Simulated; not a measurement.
# Counting the atoms in a cell of BaAl₂Te₄

BaAl₂Te₄, tetragonal, space group P4/nbm (No. 125), a = 8.331 Å and c = 6.613 Å. The picture shows the structure after relaxing cell and atoms with LDA.

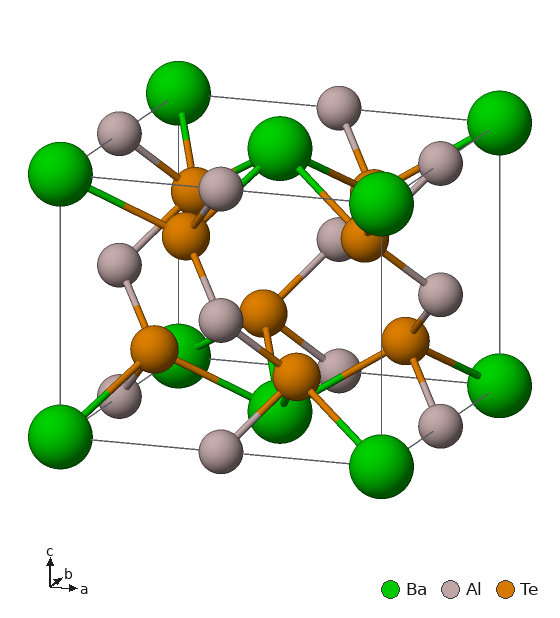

The picture shows more atoms than one cell owns: a corner is shared by eight cells, an edge by four and a face by two. That gives:

| element | place | drawn | share of each | atoms |
| --- | --- | --- | --- | --- |
| Ba | at a corner | 8 | 1/8 | 1 |
| Ba | on a face | 2 | 1/2 | 1 |
| Al | on an edge | 8 | 1/4 | 2 |
| Al | on a face | 4 | 1/2 | 2 |
| Te | inside | 8 | 1 | 8 |

So the cell holds 2 Ba, 4 Al and 8 Te, which is two formula units of BaAl₂Te₄.

Its volume is 458.95 Å³ and the atoms in it weigh 1403.38 u, so the density is 1403.38 × 1.6605 / 458.95 = 5.08 g/cm³.

The run says nothing on whether this crystal structure is the stable one.

Run time: 39 s on 4 threads of Arm Neoverse V2, shared host (cell relaxation, LDA, BaAl2Te4, 14 atoms, k-mesh 3×3×4, cutoff 420 eV).
